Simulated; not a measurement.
# K2TiF6 (P-3m1): the host for defect calculations, part 2 of 2

Aim: the runs on the perfect crystal K2TiF6 (P-3m1) that a defect calculation needs first.

Plane-wave PAW DFT, PBEsol; relaxation of the defect-free supercell from its symmetric sites (the session's first sound run).

So far: Starting point; Defect free supercell relaxed from its symmetric sites.

### 3. Defect free supercell relaxed from displaced atoms

This step: plane-wave PAW DFT, PBEsol; relaxation of the defect-free supercell from random displacements, a test of the host's stability.

Input file pristine.rattled/input.yaml:

```yaml
crystal:
  lattice:
    - [8.5671013873, 4.9462182921, 0.0]
    - [-8.5671013873, 4.9462182921, 0.0]
    - [0.0, 0.0, 9.2707957532]
  atoms:
    - { symbol: K, position: [0.0, 0.6666666667, 0.3499060647] }
    - { symbol: K, position: [0.3333333333, 0.3333333333, 0.3499060647] }
    - { symbol: K, position: [0.6666666667, 0.0, 0.3499060647] }
    - { symbol: K, position: [0.0, 0.3333333333, 0.1500939353] }
    - { symbol: K, position: [0.3333333333, 0.0, 0.1500939353] }
    - { symbol: K, position: [0.6666666667, 0.6666666667, 0.1500939353] }
    - { symbol: Ti, position: [0.0, 0.0, 0.0] }
    - { symbol: Ti, position: [0.3333333333, 0.6666666667, 0.0] }
    - { symbol: Ti, position: [0.6666666667, 0.3333333333, 0.0] }
    - { symbol: F, position: [0.157071232, 0.0, 0.3872770639] }
    - { symbol: F, position: [0.4904045653, 0.6666666667, 0.3872770639] }
    - { symbol: F, position: [0.8237378986, 0.3333333333, 0.3872770639] }
    - { symbol: F, position: [0.0, 0.157071232, 0.3872770639] }
    - { symbol: F, position: [0.3333333333, 0.8237378986, 0.3872770639] }
    - { symbol: F, position: [0.6666666667, 0.4904045653, 0.3872770639] }
    - { symbol: F, position: [0.1762621014, 0.5095954347, 0.3872770639] }
    - { symbol: F, position: [0.5095954347, 0.1762621014, 0.3872770639] }
    - { symbol: F, position: [0.842928768, 0.842928768, 0.3872770639] }
    - { symbol: F, position: [0.157071232, 0.157071232, 0.1127229361] }
    - { symbol: F, position: [0.4904045653, 0.8237378986, 0.1127229361] }
    - { symbol: F, position: [0.8237378986, 0.4904045653, 0.1127229361] }
    - { symbol: F, position: [0.1762621014, 0.6666666667, 0.1127229361] }
    - { symbol: F, position: [0.5095954347, 0.3333333333, 0.1127229361] }
    - { symbol: F, position: [0.842928768, 0.0, 0.1127229361] }
    - { symbol: F, position: [0.0, 0.842928768, 0.1127229361] }
    - { symbol: F, position: [0.3333333333, 0.5095954347, 0.1127229361] }
    - { symbol: F, position: [0.6666666667, 0.1762621014, 0.1127229361] }
    - { symbol: K, position: [0.0, 0.6666666667, 0.8499060647] }
    - { symbol: K, position: [0.3333333333, 0.3333333333, 0.8499060647] }
    - { symbol: K, position: [0.6666666667, 0.0, 0.8499060647] }
    - { symbol: K, position: [0.0, 0.3333333333, 0.6500939353] }
    - { symbol: K, position: [0.3333333333, 0.0, 0.6500939353] }
    - { symbol: K, position: [0.6666666667, 0.6666666667, 0.6500939353] }
    - { symbol: Ti, position: [0.0, 0.0, 0.5] }
    - { symbol: Ti, position: [0.3333333333, 0.6666666667, 0.5] }
    - { symbol: Ti, position: [0.6666666667, 0.3333333333, 0.5] }
    - { symbol: F, position: [0.157071232, 0.0, 0.8872770639] }
    - { symbol: F, position: [0.4904045653, 0.6666666667, 0.8872770639] }
    - { symbol: F, position: [0.8237378986, 0.3333333333, 0.8872770639] }
    - { symbol: F, position: [0.0, 0.157071232, 0.8872770639] }
    - { symbol: F, position: [0.3333333333, 0.8237378986, 0.8872770639] }
    - { symbol: F, position: [0.6666666667, 0.4904045653, 0.8872770639] }
    - { symbol: F, position: [0.1762621014, 0.5095954347, 0.8872770639] }
    - { symbol: F, position: [0.5095954347, 0.1762621014, 0.8872770639] }
    - { symbol: F, position: [0.842928768, 0.842928768, 0.8872770639] }
    - { symbol: F, position: [0.157071232, 0.157071232, 0.6127229361] }
    - { symbol: F, position: [0.4904045653, 0.8237378986, 0.6127229361] }
    - { symbol: F, position: [0.8237378986, 0.4904045653, 0.6127229361] }
    - { symbol: F, position: [0.1762621014, 0.6666666667, 0.6127229361] }
    - { symbol: F, position: [0.5095954347, 0.3333333333, 0.6127229361] }
    - { symbol: F, position: [0.842928768, 0.0, 0.6127229361] }
    - { symbol: F, position: [0.0, 0.842928768, 0.6127229361] }
    - { symbol: F, position: [0.3333333333, 0.5095954347, 0.6127229361] }
    - { symbol: F, position: [0.6666666667, 0.1762621014, 0.6127229361] }
basis:
  ecutwfc: 420
  xc_grid: 2
hamiltonian:
  xc: pbesol
kpoints:
  mp_grid: { grid: [1, 1, 1], shift: [0.25, 0.25, 0.25] }
scf:
  occupations: { method: fermi_dirac, width: 0.01 }
  max_iter: 80
output:
  forces: true
relax:
  f_tol: 0.01
  max_steps: 120
  random_displacement: { amplitude: 0.08, seed: 7680 }
checkpoint:
  write: "../pristine.rattled.run"
  compress: false
  write_wavefunctions: false
  write_every: 100000
```

Run with:

```console
$ dft run input.yaml --threads 8 --pin off --max-ram 13189MiB --backend cpu --events-out ev --progress --plain --runs-dir out
```

Numbers of over 12 decimals in the logs are rounded to 6 here.

What it wrote:

```text
[...]
Crystal: 54 atoms, lattice volume = 785.695 Å³
Basis set: ecut = 420 eV, 15427 PW (Γ), exchange–correlation on 144×144×128 points (8 copies of the dense FFT grid, shifted against one another)
Bands: 270, of which v1, the nominal top of the filled ones, is band 216 counted from 1 (215 counted from 0)
Symmetry: 1 space group operations
k-points: 1
[...]
SCF iter   1: F=—  HF=-61926.545478 eV  |F-HF|=—  |Δ(HF+E_count)|=         —  Δρ=1.35e-2  dr2=9.80e-1  ethr=1.77e-3  ⟨swp⟩=6.0  Hψ=1117  notcnv=0  defer=16
[...]
SCF iter   8: F=-61926.300325 eV  HF=-61926.300325 eV  |F-HF|=3.22e-8  |Δ(HF+E_count)|=   8.32e-8  Δρ=8.43e-6  dr2=6.23e-7  ethr=5.79e-10  ⟨swp⟩=4.0  Hψ=721  notcnv=0
SCF 1 converged in 8 iterations: F = -61926.300325 eV  dr2 = 6.23e-7
[...]
relax step   1: F+E_penalty+E_count = -61926.30032512 eV  Δ(F+E_penalty+E_count) = +0.000e0 eV  max|allowed force component| = 3.305e0 eV/Å  Δτ_max = 0.0000 Å  (8 SCF iters, dr2 threshold 2.50e-6 eV, accepted)
[... the SCF cycles and remarks between the steps are left out from here to the last step ...]
relax step   2: F+E_penalty+E_count = -61927.43638355 eV  Δ(F+E_penalty+E_count) = -1.136e0 eV  max|allowed force component| = 1.330e0 eV/Å  Δτ_max = 0.1979 Å  (8 SCF iters, dr2 threshold 1.00e-4 eV, accepted)
relax step   3: F+E_penalty+E_count = -61927.81470778 eV  Δ(F+E_penalty+E_count) = -3.783e-1 eV  max|allowed force component| = 2.381e-2 eV/Å  Δτ_max = 0.1312 Å  (8 SCF iters, dr2 threshold 1.00e-4 eV, accepted)
relax step   4: F+E_penalty+E_count = -61927.81470959 eV  Δ(F+E_penalty+E_count) = -1.802e-6 eV  max|allowed force component| = 2.373e-2 eV/Å  Δτ_max = 0.0000 Å  (4 SCF iters, accepted)
SCF iter   1: F=—  HF=-61927.825487 eV  |F-HF|=—  |Δ(HF+E_count)|=         —  Δρ=1.65e-3  dr2=2.40e-2  ethr=1.01e-4  ⟨swp⟩=3.0  Hψ=421  notcnv=0  defer=36
[...]
SCF iter   8: F=-61927.817190 eV  HF=-61927.817190 eV  |F-HF|=1.19e-8  |Δ(HF+E_count)|=   2.12e-7  Δρ=2.91e-6  dr2=5.28e-8  ethr=2.31e-11  ⟨swp⟩=4.0  Hψ=783  notcnv=0
SCF 5 converged in 8 iterations: F = -61927.817190 eV  dr2 = 5.28e-8
relax step   5: F+E_penalty+E_count = -61927.81718995 eV  Δ(F+E_penalty+E_count) = -2.480e-3 eV  max|allowed force component| = 1.791e-3 eV/Å  Δτ_max = 0.0221 Å  (8 SCF iters, accepted)
SCF converged after 8 iterations
Free energy (F): -61927.817190 eV
[...]
Internal energy: -61927.817190 eV  (E = F + TS)
E sigma→0 (E₀):  -61927.817190 eV
Fermi energy:    4.119759 eV
[...]
--- Forces (eV/Å), atoms counted from 1 ---
  atom   1  K     -0.00100969     0.00008411    -0.00034171
  atom   2  K      0.00087063    -0.00026430     0.00033007
  atom   3  K      0.00101201     0.00074601    -0.00070370
  atom   4  K      0.00160051     0.00162436     0.00090188
  atom   5  K     -0.00034619    -0.00029943    -0.00024378
  atom   6  K     -0.00050931    -0.00175352     0.00105048
  atom   7  Ti    -0.00037000    -0.00003495    -0.00002723
  atom   8  Ti    -0.00057414     0.00090464    -0.00029056
  atom   9  Ti     0.00079831    -0.00019951     0.00078173
  atom  10  F      0.00073872    -0.00092473    -0.00013931
  atom  11  F      0.00047251     0.00040726    -0.00112563
  atom  12  F      0.00057259     0.00107977     0.00034246
  atom  13  F     -0.00059840    -0.00020715     0.00021564
  atom  14  F     -0.00060184     0.00006486    -0.00081659
  atom  15  F     -0.00093335     0.00080296     0.00035841
  atom  16  F      0.00039801    -0.00022031    -0.00038565
  atom  17  F     -0.00045750    -0.00056074    -0.00007690
  atom  18  F     -0.00039291    -0.00156600     0.00052429
  atom  19  F      0.00054247     0.00063010    -0.00039833
  atom  20  F      0.00005620     0.00062683    -0.00048270
  atom  21  F      0.00090300     0.00022399     0.00032292
  atom  22  F     -0.00026507    -0.00008681     0.00026775
  atom  23  F     -0.00022511     0.00099311     0.00038628
  atom  24  F     -0.00134809     0.00100215     0.00051427
  atom  25  F     -0.00011477    -0.00080795    -0.00023833
  atom  26  F      0.00116329    -0.00068115    -0.00049370
  atom  27  F      0.00048716    -0.00069976     0.00050781
  atom  28  K     -0.00106944    -0.00068505    -0.00009797
  atom  29  K      0.00081221     0.00074536     0.00179172
  atom  30  K      0.00023606     0.00010136    -0.00084484
  atom  31  K      0.00102162     0.00115689     0.00005108
  atom  32  K     -0.00036314    -0.00074656     0.00038459
  atom  33  K     -0.00002761    -0.00173770    -0.00126077
  atom  34  Ti    -0.00063146    -0.00023922     0.00011155
  atom  35  Ti     0.00001414     0.00038347    -0.00008362
  atom  36  Ti     0.00035618    -0.00025782    -0.00039434
  atom  37  F      0.00056345     0.00015224    -0.00035601
  atom  38  F      0.00046542     0.00033302    -0.00064646
  atom  39  F      0.00162280    -0.00013415     0.00003060
  atom  40  F     -0.00033050     0.00106825    -0.00041141
  atom  41  F     -0.00110060    -0.00002473    -0.00043494
  atom  42  F     -0.00069100     0.00110652     0.00009144
  atom  43  F     -0.00048255     0.00010515    -0.00073063
  atom  44  F     -0.00027026     0.00010194     0.00051520
  atom  45  F     -0.00114344    -0.00057653    -0.00022654
  atom  46  F      0.00064063     0.00030549    -0.00013905
  atom  47  F     -0.00027794     0.00084683    -0.00049035
  atom  48  F      0.00013272    -0.00009792     0.00091339
  atom  49  F     -0.00127441    -0.00045423    -0.00029344
  atom  50  F     -0.00090456    -0.00032245     0.00049351
  atom  51  F     -0.00085456    -0.00011638     0.00064862
  atom  52  F      0.00054819    -0.00162382     0.00067044
  atom  53  F      0.00038852     0.00036378    -0.00012448
  atom  54  F      0.00076009    -0.00063895     0.00010627
  max |Σ_I F_I| component: 1.34e-5 eV/Å
--- Relaxed structure (5 steps of the walk, 5 accepted, 0 SCFs on fresh bases) ---
  F+E_penalty+E_count = -61927.81718995 eV   max|allowed force component| = 1.791e-3 eV/Å
  atoms:
    - { symbol: K, position: [0.000843, 0.667736, 0.350066] }
    - { symbol: K, position: [0.334019, 0.334564, 0.349909] }
    - { symbol: K, position: [0.667269, 0.000959, 0.350135] }
    - { symbol: K, position: [0.000368, 0.334255, 0.149997] }
    - { symbol: K, position: [0.334108, 0.001129, 0.150172] }
    - { symbol: K, position: [0.667552, 0.667798, 0.150040] }
    - { symbol: Ti, position: [0.000715, 0.001006, 3.5194204178729515e-5] }
    - { symbol: Ti, position: [0.334006, 0.667650, 0.000488] }
    - { symbol: Ti, position: [0.667251, 0.334398, -0.000292] }
    - { symbol: F, position: [0.158205, 0.001634, 0.387329] }
    - { symbol: F, position: [0.491273, 0.667903, 0.387858] }
    - { symbol: F, position: [0.824532, 0.334530, 0.387052] }
    - { symbol: F, position: [0.000457, 0.158086, 0.387286] }
    - { symbol: F, position: [0.333879, 0.824776, 0.387906] }
    - { symbol: F, position: [0.667115, 0.491323, 0.386982] }
    - { symbol: F, position: [0.176981, 0.510577, 0.387832] }
    - { symbol: F, position: [0.510399, 0.177124, 0.387183] }
    - { symbol: F, position: [0.843963, 0.843861, 0.387293] }
    - { symbol: F, position: [0.157533, 0.158390, 0.112642] }
    - { symbol: F, position: [0.490951, 0.824914, 0.113153] }
    - { symbol: F, position: [0.824188, 0.491709, 0.112343] }
    - { symbol: F, position: [0.176737, 0.667474, 0.113048] }
    - { symbol: F, position: [0.509950, 0.334010, 0.112348] }
    - { symbol: F, position: [0.843278, 0.000461, 0.112631] }
    - { symbol: F, position: [0.001228, 0.844194, 0.112748] }
    - { symbol: F, position: [0.334237, 0.510763, 0.113266] }
    - { symbol: F, position: [0.667647, 0.177455, 0.112354] }
    - { symbol: K, position: [0.000933, 0.667779, 0.850032] }
    - { symbol: K, position: [0.333859, 0.334385, 0.849770] }
    - { symbol: K, position: [0.667301, 0.000979, 0.850175] }
    - { symbol: K, position: [0.000453, 0.334276, 0.650090] }
    - { symbol: K, position: [0.334183, 0.001167, 0.650054] }
    - { symbol: K, position: [0.667609, 0.667882, 0.650250] }
    - { symbol: Ti, position: [0.000844, 0.001173, 0.499945] }
    - { symbol: Ti, position: [0.334050, 0.667694, 0.500494] }
    - { symbol: Ti, position: [0.667391, 0.334442, 0.499748] }
    - { symbol: F, position: [0.158034, 0.001448, 0.887374] }
    - { symbol: F, position: [0.491264, 0.667866, 0.887898] }
    - { symbol: F, position: [0.824579, 0.334771, 0.887082] }
    - { symbol: F, position: [0.000134, 0.157810, 0.887345] }
    - { symbol: F, position: [0.333834, 0.824639, 0.887772] }
    - { symbol: F, position: [0.666911, 0.491272, 0.886994] }
    - { symbol: F, position: [0.177014, 0.510343, 0.887889] }
    - { symbol: F, position: [0.510357, 0.177082, 0.887058] }
    - { symbol: F, position: [0.843860, 0.843589, 0.887395] }
    - { symbol: F, position: [0.157682, 0.158467, 0.612661] }
    - { symbol: F, position: [0.491087, 0.824872, 0.613167] }
    - { symbol: F, position: [0.824493, 0.491774, 0.612246] }
    - { symbol: F, position: [0.176906, 0.667523, 0.613226] }
    - { symbol: F, position: [0.510212, 0.334262, 0.612401] }
    - { symbol: F, position: [0.843484, 0.000737, 0.612574] }
    - { symbol: F, position: [0.001281, 0.844285, 0.612603] }
    - { symbol: F, position: [0.334188, 0.510642, 0.613109] }
    - { symbol: F, position: [0.667695, 0.177523, 0.612493] }
```

It took 44 s on 8 threads of Arm Neoverse N1, shared host; peak memory 1.5 GiB.

Step by step:

```tsv
step	energy less that of the first step (eV)	largest force component (eV/Å)
1	0.0000	3.3053
2	-1.1361	1.3305
3	-1.5144	0.0238
4	-1.5144	0.0237
5	-1.5169	0.0018
```

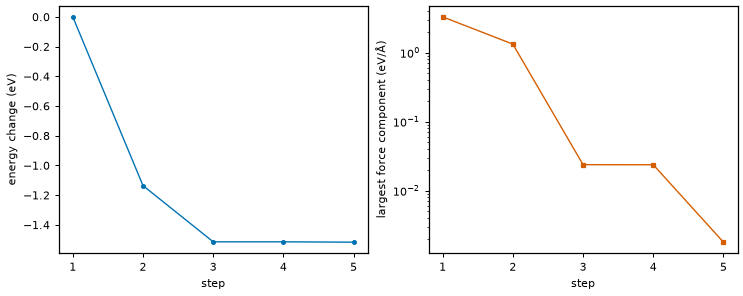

Energy and largest force along the relaxation.

The relaxation ends 28 meV an atom lower than the displaced start, with a largest force component of 0.0018 eV/Å.

### 4. Outcome

| Quantity | Value |
| --- | --- |
| supercell relaxed in its symmetry less the displaced and relaxed one | 0.000 eV |

What this shows: The energy fell by 1.517 eV from the randomly displaced start; against the sites as typed, F43 ends farthest off, by 0.01 Å, once the mean shift is taken out. The displaced cell ends within 0.01 eV of the symmetric one relaxed in its symmetry, so no lower structure shows in this supercell. All at zero temperature.

[Logs are printed without paths, hosts, clocks, repeated set-up lines and the standing remarks that a program may print on its own settings, such as how far it seeks lower states.]

[Hosts, paths, dates, database ids (printed as entryN), source tags and the programs' standing remarks are cut or masked in the printed files.]

[Runs of the host that timed out are not shown.]

[For some hosts the program warned that the k-mesh of the response run may be too coarse for force constants and the static dielectric constant; such warnings are not always shown.]
